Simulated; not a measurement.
# Reflection and absorption of PbO

Litharge (PbO), space group P4/nmm (No. 129); a = 3.990 Å and c = 5.010 Å. The response was computed with LDA, for independent particles, on a mesh of 8 × 8 × 6 k-points, with Gaussian lines of 0.17 eV full width. The curves follow from the dielectric function for the field across the optic axis.

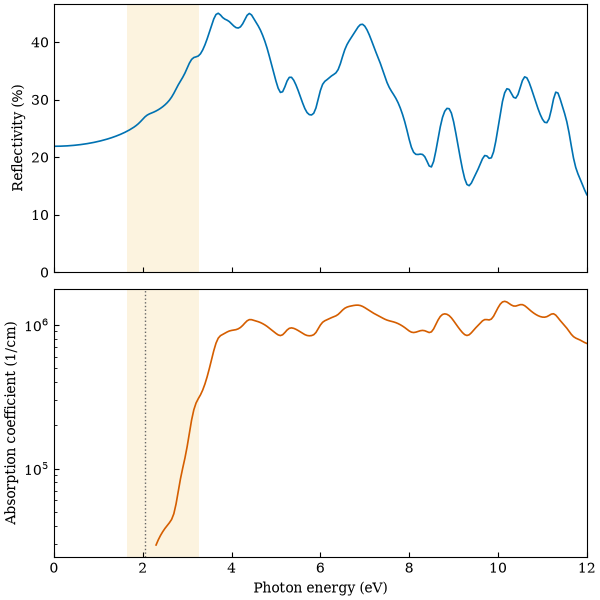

At normal incidence a surface in air reflects 22.7 % of light of 1.0 eV. The dotted line marks the smallest vertical gap on the mesh, 2.04 eV. The absorption curve is drawn from 2.3 eV on, since nearer the gap the width of the lines shapes it. At 3.5 eV the coefficient is 500000 per cm, so the intensity falls to 1/e within 20.1 nm. Visible light is shaded.

Weak waves in the curves can still stem from the k-mesh. Excitons are missing, so measured absorption is stronger near its onset. Local fields are left out too. The smallest gap of all, 1.12 eV on the mesh, is indirect; the weak absorption that sets in there needs phonons and is missing here. Two errors of the gap work against each other: LDA as a rule makes it too small, and leaving out spin–orbit coupling, which is sizeable for Pb, as a rule makes it too large.

Measured cost: 24 s on 4 threads of Arm Neoverse V2, shared host (SCF and optical response, LDA, PbO, 4 atoms, k-mesh 6×6×5, cutoff 420 eV, dense mesh 8×8×6).
